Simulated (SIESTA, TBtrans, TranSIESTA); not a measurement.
# 1,9-nonanedithiolate between adatoms on two Au(111) faces, 3 x 3 cell (relaxed at zero bias, lead layers held): electron transport, part 2 of 4

The experiment to be met: conductance 2.6e-5 G₀ ± 2.6e-6 at 300 K (scanning-tunnelling-microscope break junction, peak of the conductance histogram; Charge Transport in Single Au|Alkanedithiol|Au Junctions: Coordination Geometries and Conformational Degrees of Freedom (2008), arxiv:0802.2407). A study of how the conductance of 1,9-nonanedithiolate between adatoms on two Au(111) faces, 3 x 3 cell (relaxed at zero bias, lead layers held) changes with the level of theory. The current runs along the third cell vector; the first and last atoms are layers of the leads.

SIESTA 5.4.2, TBtrans 5.4.2 and TranSIESTA 5.4.2; PBE, numerical atomic orbitals (DZP, SZP on the leads), PseudoDojo norm-conserving files converted to PSML; other levels are named step by step (the session's first sound run).

So far. Step 2 (Relaxation with the leads held): The path lists 10 of the run's 21 geometries, picked evenly, with step numbers rebuilt afterwards that can be off by one. From the first geometry to the last the energy changes by -0.431 eV. Step 3 (Bulk run of the lead): SIESTA lists orbital radii in bohr. The longest on the lead's atoms, 6.13 bohr, is 3.24 Å, so two such orbitals overlap up to 6.49 Å; the nearest atoms of layers two apart are 9.78 Å apart.

## Step 4: The junction at zero bias, 103 atoms, case PBE, DZP, SZP on leads, periodic

This step: PBE, numerical atomic orbitals (DZP, SZP on the leads), PseudoDojo norm-conserving files converted to PSML; periodic run of the junction (SIESTA 5.4.2).

System of this step: 1,9-nonanedithiolate between adatoms on two Au(111) faces, 3 x 3 cell as built, then relaxed. The cell holds 103 atoms: 74 Au, 2 S, 18 H and 9 C. Cell: a = 8.846 Å, b = 8.846 Å, c = 36.864 Å, α = 90.0°, β = 90.0°, γ = 60.0°. Regions: left electrode layer, 27 atoms (27 Au); scattering region, 49 atoms (20 Au, 2 S, 18 H and 9 C); right electrode layer, 27 atoms (27 Au). The structure's axis is c.

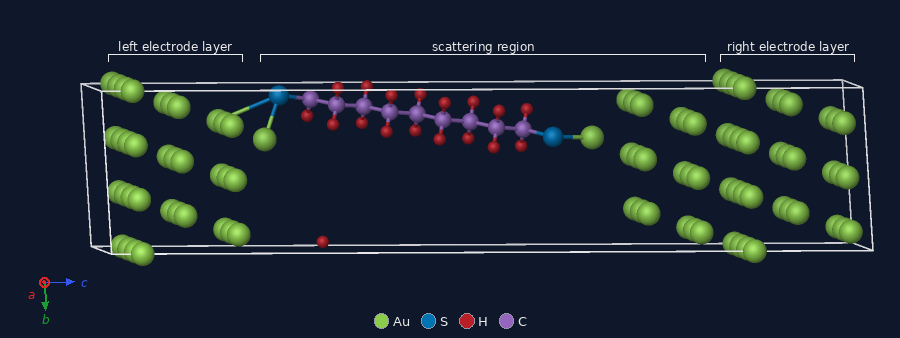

The cell of this step (gold green, sulfur blue, hydrogen red, carbon purple). Bonds to atoms that aren't drawn are left out. Some periodic images of atoms are drawn too.

The junction runs as a periodic cell, and its Hamiltonian is saved for the transmission.

The input, DEV.fdf:

```
SystemLabel DEV
NumberOfAtoms 103
NumberOfSpecies 4
%block ChemicalSpeciesLabel
  1 79 Au
  2 16 S
  3 1 H
  4 6 C
%endblock ChemicalSpeciesLabel
LatticeConstant 1.0 Ang
%block LatticeVectors
  8.845906 0.000000 0.000000
  4.422953 7.660779 0.000000
  0.000000 0.000000 36.864072
%endblock LatticeVectors
AtomicCoordinatesFormat Ang
%block AtomicCoordinatesAndAtomicSpecies
  0.000000 0.000000 1.203775 1
  1.474318 2.553593 1.203775 1
  2.948635 5.107186 1.203775 1
  2.948635 0.000000 1.203775 1
  4.422953 2.553593 1.203775 1
  5.897271 5.107186 1.203775 1
  5.897271 0.000000 1.203775 1
  7.371588 2.553593 1.203775 1
  8.845906 5.107186 1.203775 1
  1.474318 0.851198 3.611326 1
  2.948635 3.404791 3.611326 1
  4.422953 5.958384 3.611326 1
  4.422953 0.851198 3.611326 1
  5.897271 3.404791 3.611326 1
  7.371588 5.958384 3.611326 1
  7.371588 0.851198 3.611326 1
  8.845906 3.404791 3.611326 1
  10.320223 5.958384 3.611326 1
  2.948635 1.702395 6.018877 1
  4.422953 4.255988 6.018877 1
  5.897271 6.809581 6.018877 1
  5.897271 1.702395 6.018877 1
  7.371588 4.255988 6.018877 1
  8.845906 6.809581 6.018877 1
  8.845906 1.702395 6.018877 1
  10.320223 4.255988 6.018877 1
  11.794541 6.809581 6.018877 1
  4.421319 2.543915 8.100337 1
  3.688881 0.457821 8.870710 2
  2.102611 1.512746 10.418709 3
[... 67 atom lines left out ...]
  5.897271 1.702395 35.660297 1
  7.371588 4.255988 35.660297 1
  8.845906 6.809581 35.660297 1
  8.845906 1.702395 35.660297 1
  10.320223 4.255988 35.660297 1
  11.794541 6.809581 35.660297 1
%endblock AtomicCoordinatesAndAtomicSpecies
XC.Functional GGA
XC.Authors PBE
PAO.BasisSize DZP
PAO.EnergyShift 0.01 Ry
PAO.SplitNorm 0.15
Mesh.Cutoff 300 Ry
ElectronicTemperature 300 K
Spin non-polarized
MaxSCFIterations 200
SCF.MustConverge true
SCF.DM.Tolerance 0.0001
SCF.H.Tolerance 0.001 eV
SCF.Mixer.Method Pulay
SCF.Mixer.Weight 0.05
SCF.Mixer.History 10
WriteMullikenPop 1
%block PAO.BasisSizes
  Au SZP
%endblock PAO.BasisSizes
%block kgrid.MonkhorstPack
  4 0 0 0.0
  0 4 0 0.0
  0 0 2 0.0
%endblock kgrid.MonkhorstPack
%block TS.Elecs
  Left
  Right
%endblock TS.Elecs
%block TS.Elec.Left
  HS ELEC.TSHS
  chemical-potential Left
  semi-inf-direction -A3
  electrode-position 1
  bulk false
  Eta 0.0001 eV
  Out-of-core true
  tbt.Out-of-core false
%endblock TS.Elec.Left
%block TS.Elec.Right
  HS ELEC.TSHS
  chemical-potential Right
  semi-inf-direction +A3
  electrode-position end -1
  bulk false
  Eta 0.0001 eV
  Out-of-core true
  tbt.Out-of-core false
%endblock TS.Elec.Right
%block TS.ChemPots
  Left
  Right
%endblock TS.ChemPots
%block TS.ChemPot.Left
  mu V/2
  contour.eq
    begin
      C-Left
      T-Left
    end
%endblock TS.ChemPot.Left
%block TS.Contour.C-Left
  part circle
  from -130.0 eV + V/2 to -10 kT + V/2
  points 40
  method g-legendre
%endblock TS.Contour.C-Left
%block TS.Contour.T-Left
  part tail
  from prev to inf
  points 10
  method g-fermi
%endblock TS.Contour.T-Left
%block TS.ChemPot.Right
  mu -V/2
  contour.eq
    begin
      C-Right
      T-Right
    end
%endblock TS.ChemPot.Right
%block TS.Contour.C-Right
  part circle
  from -130.0 eV - V/2 to -10 kT - V/2
  points 40
  method g-legendre
%endblock TS.Contour.C-Right
%block TS.Contour.T-Right
  part tail
  from prev to inf
  points 10
  method g-fermi
%endblock TS.Contour.T-Right
TS.Elecs.Neglect.Principal true
TS.Contours.Eq.Pole 2.5 eV
%block TS.Contours.nEq
  neq
%endblock TS.Contours.nEq
%block TS.Contour.nEq.neq
  part line
  from -|V|/2 - 5 kT to |V|/2 + 5 kT
  delta 0.02 eV
  method mid-rule
%endblock TS.Contour.nEq.neq
SaveElectrostaticPotential true
DM.UseSaveDM true
SolutionMethod diagon
TS.HS.Save true
```

Command:

```sh
> OMP_NUM_THREADS=1 mpirun -n 8 siesta DEV.fdf > periodic.scf0.out
```

Output:

```text
[set-up: chosen lines alone; mixer, timer, moment and ruler lines and repeats of a warning are left out throughout]
                           *  WELCOME TO SIESTA  *
reinit: Reading from file DEV.fdf
reinit: System Label: DEV
Semicore shell(s) with  8 electrons included in the valence for Au
# WARNING: This information might be incomplete!
siesta: System type = bulk
initatomlists: Number of atoms, orbitals, and projectors:    103  1195  2048
redata: Spin configuration                          = none
redata: Mesh Cutoff                                 =   300.0000 Ry
redata: Max. number of SCF Iter                     =      200
Total number of electrons:  1472.000000
siesta: k-grid: Number of k-points = 23
Attempting to read DM from file... Failed...
InitMesh: MESH = 80 x 80 x 400 = 2560000
InitMesh: Mesh cutoff (required, used) =   300.000   301.395 Ry
[...]
iscf     Eharris(eV)        E_KS(eV)     FreeEng(eV)     dDmax    Ef(eV) dHmax(eV)
   scf:    1  -298796.413282  -299978.012329  -299978.062767  1.728989  0.224878 78.302604
   scf:    2  -295442.553023  -299196.004598  -299196.121855  0.942740 -1.233526120.263124
   scf:    3  -299367.006461  -300386.071980  -300386.145523  0.987660 -0.883313 49.417322
   scf:    4  -300236.208742  -300440.075311  -300440.136801  0.053290 -1.103796 44.904216
   scf:    5  -300596.875655  -300565.042088  -300565.118243  0.045682 -1.427979 17.720591
   scf:    6  -300629.270710  -300603.146261  -300603.242651  0.092631 -2.061847  8.253409
   scf:    7  -300483.385186  -300577.945934  -300578.018872  1.586747 -2.891872 28.515648
   scf:    8  -300469.739939  -300528.273998  -300528.343693  0.415325 -3.068328 35.105510
   scf:    9  -300517.580939  -300523.164531  -300523.233893  0.064383 -3.133886 35.358966
   scf:   10  -300603.772268  -300602.272588  -300602.329621  1.648332 -3.017006 32.957642
   scf:   11  -300648.697704  -300638.705194  -300638.774149  0.825290 -2.899493 10.141648
   scf:   12  -300639.848591  -300639.465677  -300639.533922  0.052096 -2.829889  9.773408
   scf:   13  -300636.041466  -300638.510265  -300638.575331  0.072785 -2.636255 10.401173
   scf:   14  -300640.950924  -300639.911285  -300639.975123  0.023579 -2.653369  7.843864
   scf:   15  -300641.306159  -300640.635673  -300640.699968  0.011082 -2.680418  6.771474
   scf:   16  -300642.957153  -300641.971964  -300642.036794  0.023703 -2.774727  5.011617
   scf:   17  -300642.082355  -300642.809961  -300642.875993  0.168297 -2.847023  1.971711
   scf:   18  -300642.834290  -300642.822272  -300642.888336  0.003545 -2.847046  1.878277
   scf:   19  -300642.972437  -300642.943349  -300643.009862  0.055937 -2.838296  0.270771
   scf:   20  -300642.934990  -300642.944101  -300643.010684  0.014265 -2.835481  0.322886
   scf:   21  -300642.951084  -300642.948404  -300643.014924  0.006270 -2.833778  0.147999
   scf:   22  -300642.939301  -300642.945022  -300643.011589  0.005339 -2.830238  0.372961
   scf:   23  -300642.948745  -300642.950299  -300643.016767  0.018097 -2.830074  0.099436
   scf:   24  -300642.943790  -300642.948855  -300643.015339  0.011638 -2.826538  0.231019
   scf:   25  -300642.948642  -300642.950516  -300643.016971  0.012917 -2.829288  0.088938
   scf:   26  -300642.951003  -300642.950869  -300643.017340  0.002509 -2.827528  0.019163
   scf:   27  -300642.950885  -300642.950889  -300643.017387  0.000775 -2.826784  0.010298
   scf:   28  -300642.950893  -300642.950893  -300643.017402  0.000197 -2.826682  0.003458
   scf:   29  -300642.950894  -300642.950894  -300643.017406  0.000047 -2.826581  0.004721
   scf:   30  -300642.950893  -300642.950894  -300643.017413  0.000162 -2.826237  0.001996
   scf:   31  -300642.950893  -300642.950893  -300643.017414  0.000031 -2.826204  0.001866
   scf:   32  -300642.950887  -300642.950890  -300643.017416  0.000103 -2.826072  0.001330
   scf:   33  -300642.950888  -300642.950889  -300643.017416  0.000037 -2.826089  0.000547
SCF Convergence by DM+H criterion
max |DM_out - DM_in|         :     0.0000365129
max |H_out - H_in|      (eV) :     0.0005465310
SCF cycle converged after 33 iterations
[...]
siesta: E_KS(eV) =          -300642.9509
[...]
Max    0.831497    constrained
[...]
[... cut ...]
[...]
siesta: Final energy (eV):
siesta:  Band Struct. =  -48882.797432
siesta:       Kinetic =   86721.193654
siesta:       Hartree = 1584277.100097
siesta:         Edftu =       0.000000
siesta:       Eso     =       0.000000
siesta:    Ext. field =       0.000000
siesta:         Exch. =  -50113.716993
siesta:         Corr. =   -3116.753166
siesta:     Bulk bias =       0.000000
siesta:   Exch.-corr. =  -53230.470159
siesta:  Ion-electron =-3265652.087248
siesta:       Ion-ion = 1347241.312767
siesta:       Ekinion =       0.000000
siesta: D3 dispersion =       0.000000
siesta:         Total = -300642.950889
siesta:         Fermi =      -2.826089
[...]
WARNING: BASIS_ENTHALPY and BASIS_HARRIS_ENTHALPY files are deprecated. They will be removed in future releases.
[...]
dhscf: Vacuum level (max, mean) =    1.716370    1.209912 eV
[...]
Job completed
Job completed
```

It took 28 min on 8 MPI ranks of Arm Neoverse N1, shared host; peak memory 2.3 GiB.

Numbers from this step:

```yaml
free_energy: -300643.0174 eV
fermi_energy: -2.826 eV
orbitals: 1195
```

This run is periodic; the leads' self-energies come in only at the next step. The largest force on an atom between the electrode layers is 0.86 eV/Å; atoms there that the relaxation held count too.

## Step 5: Transmission at zero bias, 103 atoms, case PBE, DZP, SZP on leads, periodic

This step: PBE, numerical atomic orbitals (DZP, SZP on the leads), PseudoDojo norm-conserving files converted to PSML; Hamiltonian of the periodic cell between leads' self-energies (TBtrans 5.4.2).

With the Hamiltonian fixed, the transmission follows on an energy grid along the real axis; no further self-consistency is needed.

The input, TBT.fdf:

```
TS.Voltage 0 eV
TBT.HS DEV.TSHS
%block TBT.k
  4 0 0 0.0
  0 4 0 0.0
  0 0 1 0.0
%endblock TBT.k
%block TBT.Contour.line
  from -1.02 eV to 1.02 eV
  delta 0.04 eV
  method mid-rule
%endblock TBT.Contour.line
TBT.T.Bulk true
TBT.DOS.Gf true
TBT.T.Eig 3
TBT.Elecs.Eta 0.0001 eV
%include DEV.fdf
```

Command:

```sh
> OMP_NUM_THREADS=1 mpirun -n 8 tbtrans TBT.fdf > periodic.tbt0.out
```

Output:

```text
[set-up: chosen lines alone; mixer, timer, moment and ruler lines and repeats of a warning are left out throughout]
                           *  WELCOME TO TBtrans  *
reinit: Reading from file TBT.fdf
reinit: System Label: DEV
tbt: Number of transport k-points = 10
tbt: Electronic temperature (reference)             =  300.0000 K
tbt: No applied bias
tbt:           >> Electrodes <<
tbt: >> Left
tbt:   Chemical shift                               =    0.000000 eV
tbt:   Electronic temperature                       =  300.000000 K
tbt:   Electrode self-energy imaginary Eta          =  0.1000E-03 eV
tbt: >> Right
tbt:   Chemical shift                               =    0.000000 eV
tbt:   Electronic temperature                       =  300.000000 K
tbt:   Electrode self-energy imaginary Eta          =  0.1000E-03 eV
ts:              >> TBtrans contour <<
 Left principal cell is perfect!
 Right principal cell is perfect!
Region (49): [A]-device
  [ 28 -- 76 ]
  [ 1 -- 27 ]
  [ 28 -- 35 ]
  [ 77 -- 103 ]
  [ 59 -- 76 ]
Region (5): [TRI] device region
tbt: [memory] sum of electrode and sparse: 29.466 MB
tbt: Estimated file size of DEV.TBT.nc: 2.349 MB
[...]
Currents (ensure entire Fermi function window):
Left -> Right, V [V] / I [A]:  0.00000     V /  0.00000     A
Left -> Right, V [V] / P [W]:  0.00000     V /  0.00000     W
```

Wall time 8.3 min (8 MPI ranks); peak memory 0.8 GiB.

This step gave:

```
transmission at the Fermi level : 2.10e-4
open channels of the lead       : 7.685
conductance                     : 2.16e-4 G₀
```

One spin. Table of transmission by energy, zero at the Fermi level:

```
energy (eV)  transmission
     -1.000       0.00169
     -0.880       0.00276
     -0.800       0.00344
     -0.760       0.00342
     -0.640       0.00187
     -0.520        8.3e-4
     -0.400        4.2e-4
     -0.280        2.5e-4
     -0.160        1.9e-4
     -0.040        3.5e-4
      0.000        2.1e-4
      0.040        1.4e-4
      0.160        7.2e-5
      0.280        7.2e-5
      0.400        2.6e-4
      0.520        7.6e-5
      0.640        3.9e-5
      0.760        3.2e-5
      0.880        2.9e-5
      1.000        2.6e-5
```

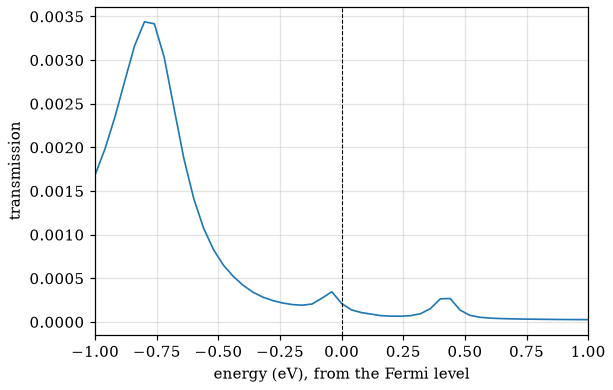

Transmission against energy.

At the mean Fermi level; k in fractions of b1, b2. Transmission by k:

```
   k1         k2  weight         t
-0.25  -1.09e-17   0.125   1.06e-4
    0          0  0.0625  0.001678
  0.5   2.17e-17  0.0625   1.04e-4
-0.25       0.25   0.125   1.11e-4
    0       0.25   0.125   1.10e-4
 0.25       0.25   0.125   1.06e-4
  0.5       0.25   0.125   1.07e-4
-0.25        0.5   0.125   1.32e-4
    0        0.5  0.0625   1.28e-4
  0.5        0.5  0.0625   1.14e-4
```

One spin. Table of open channels of the lead by energy, zero at the Fermi level:

```
energy (eV)  open channels of the lead
     -1.000                       5.69
     -0.920                       5.69
     -0.800                       5.69
     -0.720                       5.69
     -0.600                       5.81
     -0.520                       5.81
     -0.400                       6.56
     -0.320                       7.68
     -0.200                       7.68
     -0.120                       7.68
      0.000                       7.69
      0.120                       7.69
      0.200                       7.31
      0.320                       7.31
      0.400                       7.31
      0.480                       7.31
      0.600                       7.31
      0.720                       7.31
      0.800                       7.31
      0.880                       7.31
      1.000                       7.31
```

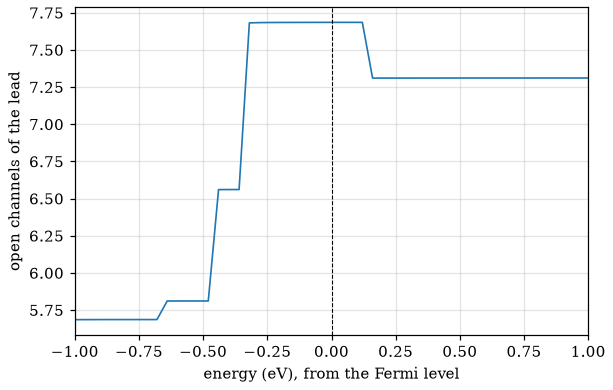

Open channels of the lead against energy.

Eigenchannel transmission against energy, zero at the Fermi level:

```
energy (eV)  channel 1  channel 2
     -1.000    0.00169     3.9e-8
     -0.920    0.00235     4.3e-8
     -0.800    0.00344     5.1e-8
     -0.720    0.00303     6.1e-8
     -0.600    0.00141     9.3e-8
     -0.520     8.3e-4     1.5e-7
     -0.400     4.2e-4     4.1e-7
     -0.320     2.8e-4     3.5e-7
     -0.200     2.0e-4     1.0e-7
     -0.120     2.1e-4     4.9e-8
      0.000     2.1e-4     2.0e-8
      0.120     9.0e-5     9.8e-9
      0.200     6.7e-5     6.7e-9
      0.320     9.5e-5     3.4e-9
      0.400     2.6e-4     2.4e-9
      0.480     1.4e-4     1.9e-9
      0.600     4.4e-5     1.4e-9
      0.720     3.4e-5     1.4e-9
      0.800     3.1e-5     1.4e-9
      0.880     2.9e-5     1.6e-9
      1.000     2.6e-5     1.8e-9
```

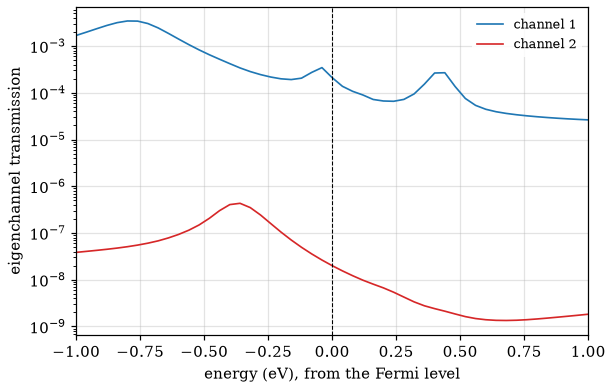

Eigenchannel transmission, plotted against energy.

The conductance is 2.2e-4 G0. At the Fermi level one eigenchannel carries it, with T = 2.1e-4 (means over the transverse mesh). A single transverse k-point gives 50 % of T at the Fermi level, so the value hangs on the mesh. By hand: With G0 = 2e²/h = 77.48 µS, G = 2.2e-4 × 77.48 µS = 0.0167 µS, a resistance of 59.8 MΩ a cell.

(Continued in part 3 of 4.)

[Logs are printed without paths, hosts, clocks, repeated set-up lines and the standing remarks that a program may print on its own settings, such as how far it seeks lower states.]

[Hosts, paths, dates, database ids (printed as entryN), source tags and the programs' standing remarks are cut or masked in the printed files.]

[The hand estimate by Mott's formula is printed only where it lies within 25 % of the full integral.]
